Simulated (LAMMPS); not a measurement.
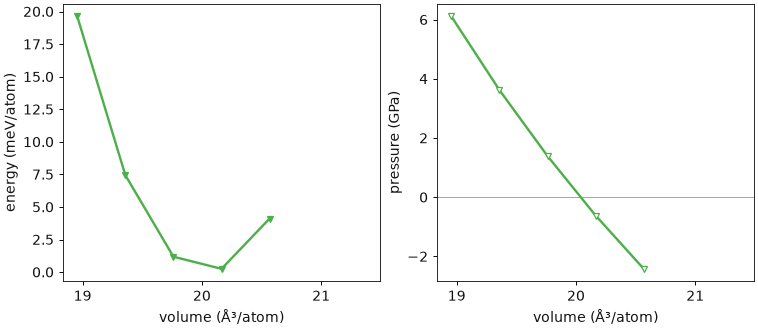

The figure shows the energy and pressure against volume for Si, space group Fd-3m (No. 227).

Starting cell:
```
CELL_PARAMETERS angstrom
0.00000 2.72185 2.72185
2.72185 0.00000 2.72185
2.72185 2.72185 0.00000
ATOMIC_POSITIONS crystal
Si 0.50000 0.50000 0.50000
Si 0.75000 0.75000 0.75000
```

Computed with LAMMPS 22 Jul 2025 update 4: interatomic potential or force field; energies at scaled volumes of the given cell, shape and fractions fixed unless a setting frees them, counted from the fit's minimum, third-order Birch-Murnaghan fit.

```json
{"setting": "method", "value": "Tersoff"}
{"setting": "potentials", "value": "SiC.tersoff"}
```

The points at volume 20.97 Å³/atom and 21.37 Å³/atom are left out of the plot. What values does the calculation give there?

```csv
volume (Å³/atom),energy (meV/atom),pressure (GPa)
20.97,12.28,-4.04
21.37,24.31,-5.49
```

The LAMMPS run behind this took 0.09 s (wall time) on one thread of Arm Neoverse V1. Launch command: `lmp -in in.lammps -log none -nocite`. The host was shared with other jobs, which can slow a run.
